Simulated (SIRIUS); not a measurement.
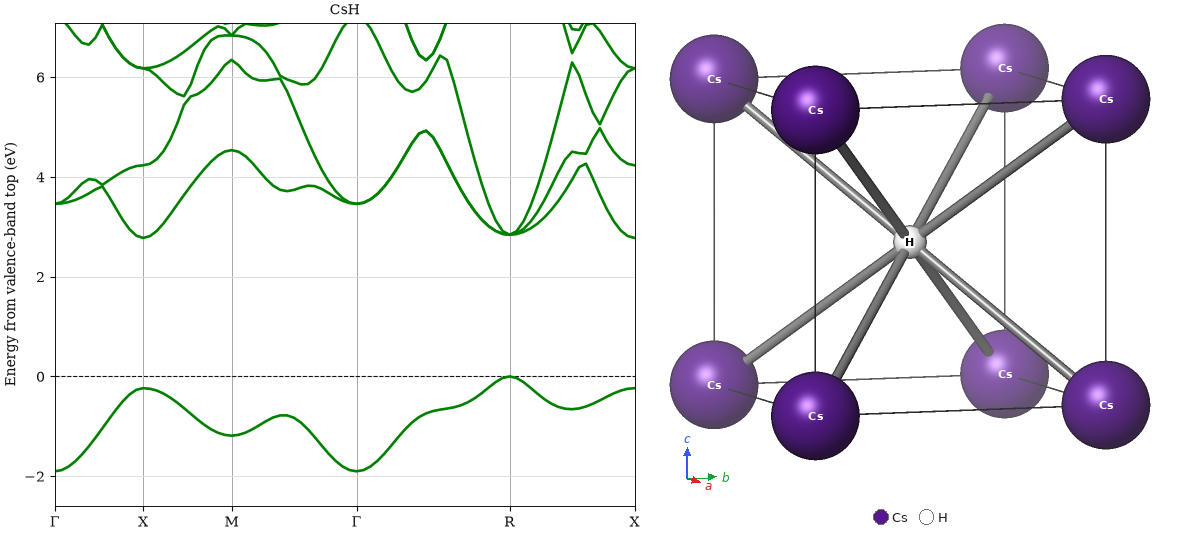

Band structure, beside the structure. Energies are counted from the top of the valence band.

System: CsCl-type CsH, space group Pm-3m, 2 atoms in the cell.

```cif
data_structure
_symmetry_space_group_name_H-M 'Pm-3m'
_symmetry_Int_Tables_number 221
_cell_length_a 3.8184
_cell_length_b 3.8184
_cell_length_c 3.8184
_cell_angle_alpha 90.000
_cell_angle_beta 90.000
_cell_angle_gamma 90.000
_cell_volume 55.67
loop_
_atom_site_label
_atom_site_type_symbol
_atom_site_symmetry_multiplicity
_atom_site_Wyckoff_symbol
_atom_site_fract_x
_atom_site_fract_y
_atom_site_fract_z
_atom_site_occupancy
Cs1 Cs 1 a 0.00000 0.00000 0.00000 1
H1 H 1 b 0.50000 0.50000 0.50000 1
```

SIRIUS 7.12.0; xPBE, all-electron FP-LAPW (Koelling-Harmon valence), no spin polarisation, no spin-orbit coupling, 7×7×7 k mesh.

What does the band structure say about the gap?

The bands leave a gap. The gap along this path is 2.78 eV and indirect, from the valence-band top at R to the conduction-band bottom at X; the smallest direct gap is 2.84 eV, at R. At R the lowest conduction band lies only 0.06 eV higher.

Spin-orbit coupling is left out, which matters for Cs. LDA, GGA and most meta-GGA functionals understate gaps. The usual form of CsH is rocksalt.

Timing: the xPBE band structure behind this (2 atoms in its input) took 62 s on one thread of Arm Neoverse V1. The host was shared, so the time is rough.
